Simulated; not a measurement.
# SrDy3Ru: one candidate of a structure search, part 2 of 2

Where does this trial cell of SrDy3Ru go when cell and atoms are let free?

DFT PBE, scalar-relativistic, plane waves, PAW; 4f electrons in the core of a trivalent norm-conserving potential. Earlier steps stand in the parts before.

### 5 Final relaxation

The end of the coarse run is made exact in the group found at a tolerance of 0.06 Å and reduced to its primitive cell.

Input file input.yaml:

```yaml
crystal:
  lattice:
    - [5.2489214793, 0.0, 0.0]
    - [0.0, 5.2489214793, 0.0]
    - [0.0, 0.0, 5.2489214793]
  atoms:
    - { symbol: Sr, position: [0.5, 0.5, 0.5] }
    - { symbol: Dy, position: [0.0, 0.5, 0.5] }
    - { symbol: Dy, position: [0.5, 0.5, 0.0] }
    - { symbol: Dy, position: [0.5, 0.0, 0.5] }
    - { symbol: Ru, position: [0.0, 0.0, 0.0], spin: 1.68 }
basis:
  ecutwfc: 630
kpoints:
  mp_grid: { grid: [8, 8, 8] }
hamiltonian:
  xc: pbe
  pseudopotentials:
    kind: paw
    paw: { Dy: "pseudopotentials/pbe/nc/lanthanide_3plus/Dy.nc.paw" }
scf:
  occupations: { method: gaussian, width: 0.1 }
output:
  forces: true
  stress: true
  eigenvalues: true
  populations: true
  write_density: true
  write_potential: true
  elf: true
  volumetric_format: npy
magnetization:
  spin_polarized: true
relax:
  adjacent_minimum: "off"
  f_tol: 0.01
  max_steps: 80
  cell: { stress_tol: 0.05 }
```

On the command line:

```console
$ dft run input.yaml --threads 1 --pin off --max-ram 2560MiB --backend cpu --events-out ev --progress --plain --runs-dir out
```

What it wrote:

```text
Warning: RAYON_NUM_THREADS=1 ignored (pool sized by the plan → 1); use --threads N
Dy: read from a norm-conserving record beside PAW files; such a site has no one-centre terms, and under a hybrid no exact exchange with its core (scaled_semilocal), whatever hamiltonian.pseudopotentials.frozen_core_exchange says
Engine: dft, aarch64-unknown-linux-gnu
Pseudopotentials: kind: paw
Pseudopotential: Sr, paw, valence charge 10, recommended cutoff 420 eV (normal), Sr.paw
Pseudopotential: Dy, nc, valence charge 11, recommended cutoff 625.861884 eV (normal), <dir>
Pseudopotential: Ru, paw, valence charge 16, recommended cutoff 420 eV (normal), Ru.paw
Functional definition: PBE
  parameter kappa = 0.804
  parameter beta = 0.06672455060314922
  exchange = pbe_x(kappa = kappa, mu = beta*pi^2/3)
  correlation = pbe_c(beta = beta)
Crystal: 5 atoms, lattice volume = 144.614 Å³
Basis set: ecut = 630 eV, 5185 PW (Γ), exchange–correlation on 90×90×90 points (8 copies of the dense FFT grid, shifted against one another)
Bands: 37, of which v1, the nominal top of the filled ones, is band 30 counted from 1 (29 counted from 0)
Symmetry: 48 space group operations
Space group: Pm-3m (ITA 221), of the structure as read, at distance tolerance 5.2e-5 Å
Magnetic group: BNS 221.92 (UNI 1594), of the structure as read, at distance tolerance 5.2e-5 Å
k-points: 35 of 512
Non-local potential: Sr, projectors of the file, l = 0: 3, l = 1: 2, l = 2: 2
Non-local potential: Dy, projectors of the file, l = 0: 2, l = 1: 2, l = 2: 2, l = 3: 1
Non-local potential: Ru, projectors of the file, l = 0: 3, l = 1: 2, l = 2: 2, l = 3: 1
PAW form: soft (Blöchl's): semilocal exchange-correlation on the pseudo side does not see the compensation charge
PAW one-centre angular grid: Sr, 110 points (default); XC on 64 Gauss nodes
PAW one-centre angular grid: Ru, 590 points (default); XC on 64 Gauss nodes
Initial density: superposition of atomic densities (chi_scale 0.1, normalization cell, long waves kept (reshape's long-wave potential 0.00 eV rms))
Starting moments: Σ|m| = 1.68 μB on 1 of 5 sites
Initial wavefunctions: pseudopotential atomic-orbital guess
Functional: x = pbe(κ = 0.804, μ = 0.2195149727645171), c = pbe(β = 0.06672455060314922)
SCF iter   1: F=—  HF=-12929.907982 eV  |F-HF|=—  |Δ(HF+E_count)|=         —  Δρ=1.47e-1 (↑1.47e-1 ↓1.07e-1)  dr2=3.34e2  dr2_m=6.62e-1  M=1.981 μB ∫|m|=1.981 μB  β_m=0.30  ethr=3.10e-3  ⟨swp⟩=14.4  Hψ=17529  notcnv=0
Mixer restart at iter 1: flushing history
preconditioner: auto → Kerker (q_TF=auto, 2.350 Å⁻¹)  [metal: Δε(μ)=0.006 eV  Ē_g=3.271 eV  σ=0.100 eV  W_gap=0.03  n_scr=26 (ndim 8)  ℏωp=13.5 eV  f_vac=0.000  D(μ)=6.34/eV (n_scr^D=56)]
spin=Collinear: Kerker preconditioning applied to the charge; magnetization (m = ρ↑ − ρ↓) channel mixes plain (no charge-response kernel on spin).
SCF iter   2: F=—  HF=-12958.687103 eV  |F-HF|=—  |Δ(HF+E_count)|=    2.88e1  Δρ=3.37e-2 (↑2.74e-2 ↓3.37e-2)  dr2=2.57e1  dr2_m=9.41e-2  M=1.871 μB ∫|m|=1.882 μB  β_m=0.34  ethr=3.10e-3  ⟨swp⟩=8.5  Hψ=12572  notcnv=1  defer=109
SCF iter   3: F=—  HF=-12955.496586 eV  |F-HF|=—  |Δ(HF+E_count)|=    3.19e0  Δρ=2.05e-2 (↑2.05e-2 ↓1.62e-2)  dr2=5.33e0  dr2_m=6.56e-2  M=1.805 μB ∫|m|=1.890 μB  β_m=0.60  ethr=3.10e-3  ⟨swp⟩=6.1  Hψ=6483  notcnv=0  defer=96
SCF iter   4: F=—  HF=-12956.492914 eV  |F-HF|=—  |Δ(HF+E_count)|=   9.96e-1  Δρ=1.57e-2 (↑1.16e-2 ↓1.57e-2)  dr2=3.35e0  dr2_m=1.04e-2  M=1.479 μB ∫|m|=1.818 μB  β_m=0.74  ethr=3.10e-3  ⟨swp⟩=5.6  Hψ=7035  notcnv=0  defer=85
SCF iter   5: F=—  HF=-12956.934015 eV  |F-HF|=—  |Δ(HF+E_count)|=   4.41e-1  Δρ=9.17e-3 (↑8.20e-3 ↓9.17e-3)  dr2=1.32e0  dr2_m=2.76e-3  M=1.509 μB ∫|m|=1.810 μB  β_m=0.87  ethr=3.10e-3  ⟨swp⟩=4.0  Hψ=4356  notcnv=0  defer=80
SCF iter   6: F=—  HF=-12957.189464 eV  |F-HF|=—  |Δ(HF+E_count)|=   2.55e-1  Δρ=1.94e-3 (↑1.91e-3 ↓1.94e-3)  dr2=3.29e-2  dr2_m=1.51e-3  M=1.542 μB ∫|m|=1.861 μB  β_m=0.93  ethr=2.23e-3  ⟨swp⟩=4.8  Hψ=5375  notcnv=0  defer=79
SCF iter   7: F=—  HF=-12957.187005 eV  |F-HF|=—  |Δ(HF+E_count)|=         —  Δρ=4.34e-3 (↑4.34e-3 ↓1.75e-3)  dr2=5.03e-2  dr2_m=1.05e-2  M=1.751 μB ∫|m|=2.111 μB  β_m=0.93  ethr=5.57e-5  ⟨swp⟩=3.1  Hψ=5545  notcnv=0  defer=81
Mixer restart at iter 7: flushing history
SCF iter   8: F=—  HF=-12957.191355 eV  |F-HF|=—  |Δ(HF+E_count)|=   4.35e-3  Δρ=2.85e-3 (↑1.18e-3 ↓2.85e-3)  dr2=1.56e-2  dr2_m=3.18e-3  M=1.854 μB ∫|m|=2.282 μB  β_m=0.90  ethr=5.57e-5  ⟨swp⟩=3.9  Hψ=5707  notcnv=0  defer=81
SCF iter   9: F=—  HF=-12957.197944 eV  |F-HF|=—  |Δ(HF+E_count)|=   6.59e-3  Δρ=1.55e-3 (↑1.55e-3 ↓1.14e-3)  dr2=7.80e-4  dr2_m=2.26e-3  M=1.923 μB ∫|m|=2.371 μB  β_m=0.95  ethr=2.65e-5  ⟨swp⟩=3.6  Hψ=5893  notcnv=0  defer=81
SCF iter  10: F=—  HF=-12957.199903 eV  |F-HF|=—  |Δ(HF+E_count)|=   1.96e-3  Δρ=9.44e-4 (↑4.99e-4 ↓9.44e-4)  dr2=1.10e-3  dr2_m=6.43e-4  M=2.018 μB ∫|m|=2.503 μB  β_m=0.97  ethr=1.32e-6  ⟨swp⟩=4.1  Hψ=6105  notcnv=0  defer=80
SCF iter  11: F=—  HF=-12957.201113 eV  |F-HF|=—  |Δ(HF+E_count)|=   1.21e-3  Δρ=5.92e-4 (↑2.25e-4 ↓5.92e-4)  dr2=1.72e-3  dr2_m=1.26e-4  M=2.076 μB ∫|m|=2.578 μB  β_m=0.99  ethr=1.32e-6  ⟨swp⟩=3.9  Hψ=6313  notcnv=0  defer=81
SCF iter  12: F=—  HF=-12957.201265 eV  |F-HF|=—  |Δ(HF+E_count)|=   1.52e-4  Δρ=2.84e-4 (↑1.91e-4 ↓2.84e-4)  dr2=4.49e-4  dr2_m=4.15e-5  M=2.097 μB ∫|m|=2.604 μB  β_m=0.99  ethr=1.32e-6  ⟨swp⟩=2.5  Hψ=3454  notcnv=0  defer=81
SCF iter  13: F=—  HF=-12957.201527 eV  |F-HF|=—  |Δ(HF+E_count)|=   2.62e-4  Δρ=1.74e-4 (↑4.51e-5 ↓1.74e-4)  dr2=1.24e-4  dr2_m=1.17e-5  M=2.132 μB ∫|m|=2.644 μB  β_m=0.97  ethr=7.60e-7  ⟨swp⟩=3.0  Hψ=5052  notcnv=0  defer=81
SCF iter  14: F=—  HF=-12957.201549 eV  |F-HF|=—  |Δ(HF+E_count)|=   2.16e-5  Δρ=1.52e-5 (↑1.34e-5 ↓1.52e-5)  dr2=1.09e-6  dr2_m=1.62e-7  M=2.145 μB ∫|m|=2.659 μB  β_m=0.98  ethr=2.09e-7  ⟨swp⟩=3.1  Hψ=4863  notcnv=0  defer=81
SCF iter  15: F=—  HF=-12957.201555 eV  |F-HF|=—  |Δ(HF+E_count)|=   6.50e-6  Δρ=3.87e-6 (↑3.52e-6 ↓3.87e-6)  dr2=1.51e-8  dr2_m=1.58e-8  M=2.147 μB ∫|m|=2.661 μB  β_m=0.99  ethr=1.85e-9  ⟨swp⟩=4.0  Hψ=6487  notcnv=0  defer=81
SCF iter  16: F=—  HF=-12957.201555 eV  |F-HF|=—  |Δ(HF+E_count)|=   7.43e-8  Δρ=1.45e-6 (↑7.77e-7 ↓1.45e-6)  dr2=1.58e-8  dr2_m=3.12e-10  M=2.148 μB ∫|m|=2.662 μB  β_m=1.00  ethr=2.55e-11  ⟨swp⟩=4.6  Hψ=7104  notcnv=0  defer=81
iter 17 did not close the SCF: its close was put off until two iterations running show no level that it waits for move by more than its bar (scf_convergence_deferred on its scf_iter line)
SCF iter  17: F=-12957.201555 eV  HF=-12957.201555 eV  |F-HF|=1.08e-9  |Δ(HF+E_count)|=  4.27e-10  Δρ=3.63e-7 (↑2.14e-7 ↓3.63e-7)  dr2=1.27e-9  dr2_m=2.31e-11  M=2.148 μB ∫|m|=2.662 μB  β_m=1.00  ethr=2.55e-11  ⟨swp⟩=27.9  Hψ=28631  notcnv=0
iter 18 did not close the SCF: its close was put off until two iterations running show no level that it waits for move by more than its bar (scf_convergence_deferred on its scf_iter line)
SCF iter  18: F=-12957.201555 eV  HF=-12957.201555 eV  |F-HF|=4.00e-11  |Δ(HF+E_count)|=  6.00e-11  Δρ=7.17e-8 (↑5.54e-8 ↓7.17e-8)  dr2=4.88e-11  dr2_m=1.24e-12  M=2.148 μB ∫|m|=2.662 μB  β_m=1.00  ethr=2.15e-12  ⟨swp⟩=8.6  Hψ=17132  notcnv=0
SCF iter  19: F=-12957.201555 eV  HF=-12957.201555 eV  |F-HF|=3.64e-12  |Δ(HF+E_count)|=  7.28e-12  Δρ=2.74e-8 (↑9.40e-9 ↓2.74e-8)  dr2=2.07e-12  dr2_m=3.82e-13  M=2.148 μB ∫|m|=2.662 μB  ethr=1.00e-12  ⟨swp⟩=7.6  Hψ=14507  notcnv=0
SCF 1 converged in 19 iterations: F = -12957.201555 eV  dr2 = 2.07e-12
relax step   1: F+E_penalty+E_count = -12957.20155538 eV  Δ(F+E_penalty+E_count) = +0.000e0 eV  max|allowed force component| = 2.693e-29 eV/Å  Δτ_max = 0.0000 Å  P = +1.491 GPa  Ω = 144.614 Å³  (19 SCF iters, accepted)
[... 19 lines left out ...]
relax step   2: F+E_penalty+E_count = -12957.23097679 eV  Δ(F+E_penalty+E_count) = -2.942e-2 eV  max|allowed force component| = 9.834e-30 eV/Å  Δτ_max = 0.0000 Å  P = +0.473 GPa  Ω = 149.823 Å³  energy of the carried Pulay correction = -2.144e-3 eV  (10 SCF iters, dr2 threshold 5.00e-7 eV, accepted)
[... 15 lines left out ...]
relax step   3: F+E_penalty+E_count = -12957.23368780 eV  Δ(F+E_penalty+E_count) = -2.711e-3 eV  max|allowed force component| = 8.046e-29 eV/Å  Δτ_max = 0.0000 Å  P = -0.002 GPa  Ω = 152.375 Å³  energy of the carried Pulay correction = -3.167e-3 eV  (10 SCF iters, dr2 threshold 5.00e-7 eV, accepted)
[... 15 lines left out ...]
relax step   4: F+E_penalty+E_count = -12957.23823290 eV  Δ(F+E_penalty+E_count) = -4.545e-3 eV  max|allowed force component| = 3.008e-29 eV/Å  Δτ_max = 0.0000 Å  P = +0.058 GPa  Ω = 152.375 Å³  stress off target by 5.83e-2 GPa  SCF on the basis re-selected at this cell (its energy is not comparable with the rows above)  (9 SCF iters)
[... 16 lines left out ...]
relax step   5: F+E_penalty+E_count = -12957.23816648 eV  Δ(F+E_penalty+E_count) = +6.642e-5 eV  max|allowed force component| = 3.708e-30 eV/Å  Δτ_max = 0.0000 Å  P = +0.003 GPa  Ω = 152.694 Å³  energy of the carried Pulay correction = -1.270e-4 eV  (10 SCF iters, dr2 threshold 8.49e-9 eV, accepted)
[... 12 lines left out ...]
relax step   6: F+E_penalty+E_count = -12957.23831828 eV  Δ(F+E_penalty+E_count) = -1.518e-4 eV  max|allowed force component| = 3.918e-30 eV/Å  Δτ_max = 0.0000 Å  P = +0.003 GPa  Ω = 152.694 Å³  stress off target by 3.46e-3 GPa  SCF on the basis re-selected at this cell (its energy is not comparable with the rows above)  (7 SCF iters)
basis re-selected at this cell: Δ(F+E_penalty+E_count) = -1.518e-4 eV, ΔP = +0.001 GPa vs the last step (what re-selecting the basis moved, of the pressure what is left beyond the Pulay correction that the steps carried, after the strain that the cell walked since its last selection, with what the two solves' SCF thresholds leave and, on support functions, any second-order correction that the steps lacked; it is no measure of the basis error at this ecutwfc). This SCF's stress stands 3.46e-3 GPa from its target on what of the cell is left free (relax.cell.stress_tol is 5.00e-2 GPa) and its largest allowed force component is 3.92e-30 eV/Å (relax.f_tol is 1.00e-2 eV/Å): within both
SCF converged after 7 iterations
Magnetization: 2.4134 μB (30.7067 up, 28.2933 down)
Absolute magnetization: 2.9930 μB (∫|ρ↑−ρ↓|, with the PAW one-centre terms)
Spin contamination: 0.1925 ħ² per cell (⟨S²⟩ above its minimum at these occupations)
Per-site moments (μB) at R_I (Å): [(0.20059608927366626, 1.1023877387774672), (0.0598434900396994, 1.1023877387774672), (0.05984349003969955, 1.1023877387774672), (0.05984349003969946, 1.1023877387774672), (1.9305191100187742, 1.5590116911729028)]
Free energy (F): -12957.238318 eV
Harris-Foulkes:  -12957.238318 eV  (|F-HF|=1.27e-11)
Internal energy: -12957.206427 eV  (E = F + TS)
E sigma→0 (E₀):  -12957.222373 eV
Entropy (-TS):   -0.031891 eV (-6.378 meV/atom)
Fermi energy:    9.704276 eV
--- Per-component energies (eV) ---
  E_band       = -736.171117
  E_kinetic    = 1631.740386
  E_local      = -4714.492603  (includes V_loc(G=0)·N_el)
  E_nonlocal   = 617.717764
  E_hartree    = 1496.808962
  E_xc         = -1254.700278
  E_vxc        = -1000.980377  (∫ρ·V_xc dr)
  E_paw        = -6157.022529  (= ΣΔE_a)
  E_vpaw       = -263.774375  (= ΣTr[D̂ρ^β])
  E_aug_tail   = 0.000078  (compensation charges beyond the density's cutoff)
  E_ewald      = -4577.258208
  E_smearing   = -0.031891  (= −TS)
  E_closure    = 0.000000  (closes the sum)
  Σ components = -12957.238318   (vs F -12957.238318, Δ=0.00e0)
--- Forces (eV/Å), atoms counted from 1 ---
  atom   1  Sr    -0.00000000     0.00000000     0.00000000
  atom   2  Dy    -0.00000000     0.00000000    -0.00000000
  atom   3  Dy     0.00000000    -0.00000000    -0.00000000
  atom   4  Dy    -0.00000000    -0.00000000     0.00000000
  atom   5  Ru     0.00000000     0.00000000     0.00000000
  max |Σ_I F_I| component: 4.21e-30 eV/Å
--- Stress (GPa, compression-positive) ---
        0.003456      -0.000000      -0.000000
       -0.000000       0.003456       0.000000
       -0.000000       0.000000       0.003456
  P = ⅓ Tr σ = 0.0035 GPa (0.035 kbar)
--- Band table (eV; the first three rows and the last of 70) ---
  k-point 0 ↑: bands = ["-62.7606", "-38.2412", "-38.2062", "-38.2062", "-32.7837", "-32.7837", "-32.7837", "-25.6573", "-14.8041", "-14.8041", "-14.8041", "-13.8463", "-13.8463", "-13.8463", "-13.8357", "-13.8357", "-13.8357", "-7.3740", "-7.3740", "-7.3740", "5.5439", "7.4553", "7.4553", "7.4553", "7.7245", "7.7245", "8.7442", "8.7442", "8.7442", "9.0549", "9.0549", "9.4736", "10.7989", "10.7989", "11.8277", "11.8277", "11.8277"]
[... 3 lines left out ...]
--- Relaxed structure (4 steps of the walk, 4 accepted, 2 SCFs on fresh bases) ---
  F+E_penalty+E_count = -12957.23831828 eV   max|allowed force component| = 3.918e-30 eV/Å   (the final SCF, on the basis selected at the relaxed cell)
  cell:  # Å, volume = 152.6937 Å³
    - [5.344910248618023, 7.061743129419864e-34, 6.419766481290786e-34]
    - [1.925929944387236e-34, 5.344910248618023, 0.0]
    - [2.5679065925163135e-34, 0.0, 5.344910248618023]
  atoms:
    - { symbol: Sr, position: [0.5, 0.5, 0.5] }
    - { symbol: Dy, position: [8.79077192636881e-36, 0.5, 0.5] }
    - { symbol: Dy, position: [0.5, 0.5, 1.528829900538314e-37] }
    - { symbol: Dy, position: [0.5, -2.40790709276105e-36, 0.5] }
    - { symbol: Ru, position: [-1.4141676576983645e-35, -5.9242158632475835e-37, 3.439867275682795e-37] }
--- Löwdin populations: 5 sites ---
  site symbol       q [e]    m [muB]
     0     Sr      7.9717     0.0309
     1     Dy     11.2671     0.1095
     2     Dy     11.2671     0.1095
     3     Dy     11.2671     0.1095
     4     Ru     16.0982     1.9536
  spilling = 0.019133 (of n_electrons = 59.000000)
```

Run time: 5.7 min. Hardware: 1 thread of Arm Neoverse V2, shared host; peak memory 0.82 GiB.

Relaxation path:

| step | energy from step 1 (eV/cell) | largest force component (eV/Å) | pressure (GPa) | volume (Å³) |
| --- | --- | --- | --- | --- |
| 1 | 0.0000 | 0.0000 | 1.49 | 144.61 |
| 2 | -0.0294 | 0.0000 | 0.47 | 149.82 |
| 3 | -0.0321 | 0.0000 | 0.00 | 152.38 |
| 4 | -0.0367 | 0.0000 | 0.06 | 152.38 |
| 5 | -0.0366 | 0.0000 | 0.00 | 152.69 |
| 6 | -0.0368 | 0.0000 | 0.00 | 152.69 |

Step 1 is the start. Steps 4, 6 each repeat the geometry before them on a plane-wave basis chosen anew, so the energy can jump there without any move.

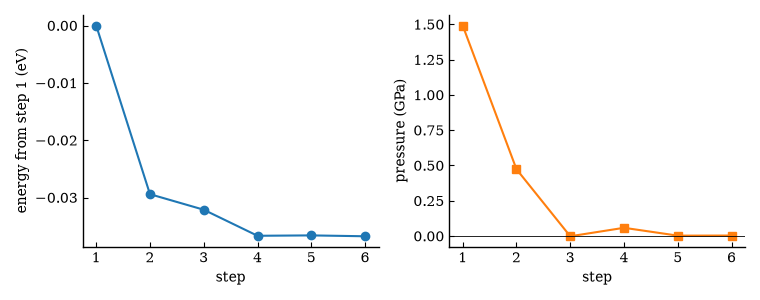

Energy and pressure along the relaxation.

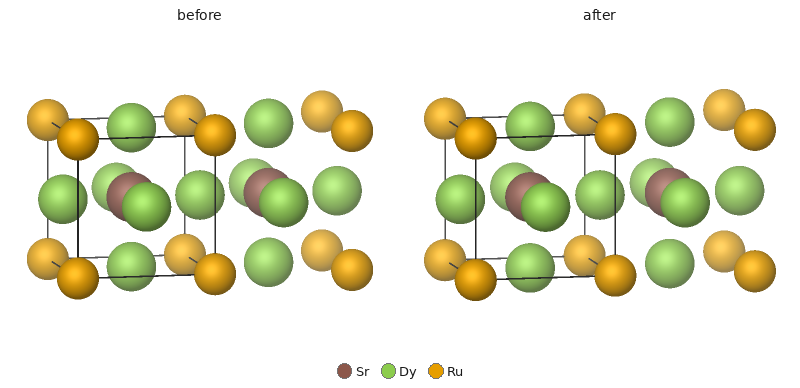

The structure before (left) and after (right) the relaxation, drawn at the same scale.

|  | before | after | change |
| --- | --- | --- | --- |
| a (Å) | 5.249 | 5.345 | +1.8 % |
| b (Å) | 5.249 | 5.345 | +1.8 % |
| c (Å) | 5.249 | 5.345 | +1.8 % |
| volume (Å³/atom) | 28.92 | 30.54 | +5.6 % |
| shortest distance (Å) | 2.624 | 2.672 | +1.8 % |
| space group (0.01 Å) | Pm-3m | Pm-3m | same |

Forces and stress were held to the start's 48 operations: a distortion of lower symmetry was not tested.

By site:

```tsv
atom	moment in the atom's sphere (μB)	Löwdin electrons
Sr1	0.20	7.97
Dy2	0.06	11.27
Dy3	0.06	11.27
Dy4	0.06	11.27
Ru5	1.93	16.10
```

The Löwdin counts miss 1.13 of the 59 electrons, which the atomic orbitals do not span, so they are no charges.

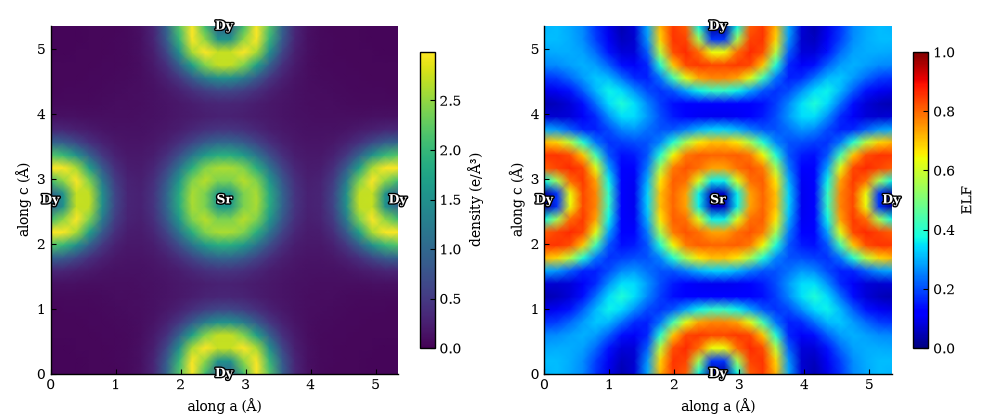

Density (left) and ELF (right) in a lattice plane of the grid's cell (edges 5.34 and 5.34 Å, at 0.500 of the third edge), which holds Sr and Dy. Only atoms in the plane are labelled. Both are smooth fields of the valence electrons: close to the nuclei they are not physical.

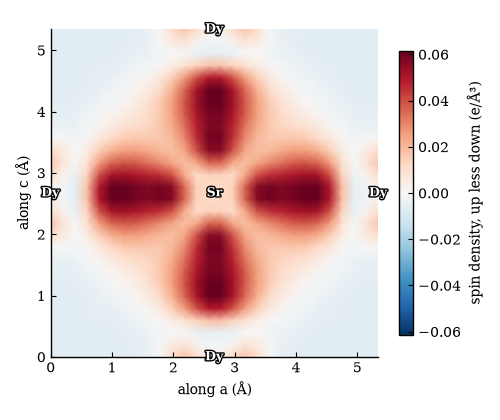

Spin density in a lattice plane of the grid's cell (edges 5.34 and 5.34 Å, at 0.500 of the third edge), which holds Sr and Dy.

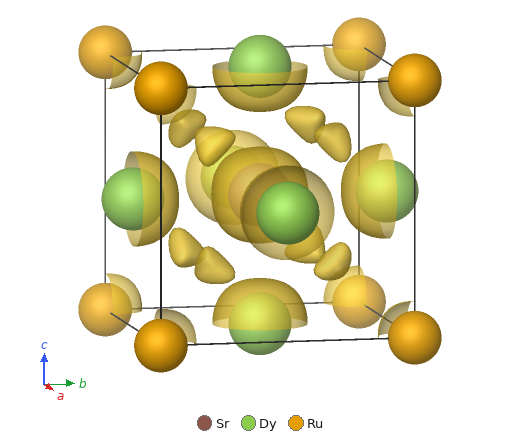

Surface of ELF = 0.54, drawn in one cell.

Outside the cores ELF peaks at 0.60 between the atoms, 2.2 Å from Sr.

### 6 What came out

This closing draws on all 2 parts. Changes of volume or cell count from the first structure of part 1.

```
                              quantity                                                                      value
symmetry at the end (tolerance 0.05 Å)                                                space group Pm-3m (No. 221)
                     conventional cell  a = 5.345 Å, b = 5.345 Å, c = 5.345 Å, α = 90.00°, β = 90.00°, γ = 90.00°
                                volume                                                              30.54 Å³/atom
              energy over the elements                                                              +1.83 eV/atom
                       gap on the mesh                                                               none (metal)
                          total moment                                                               2.41 μB/cell
```

In words: The space group Pm-3m (No. 221) is kept, and the volume per atom grows by 18.4 % from the first guess. With a positive formation energy it can't be a ground state. No finished test with a distortion of lower symmetry is shown, so the end may be a saddle point. Spin-orbit coupling is left out for Dy. The lanthanide's 4f electrons sit in the core of its potential, so it is trivalent by construction and shows no f bands or moments. Other magnetic orders were not searched.
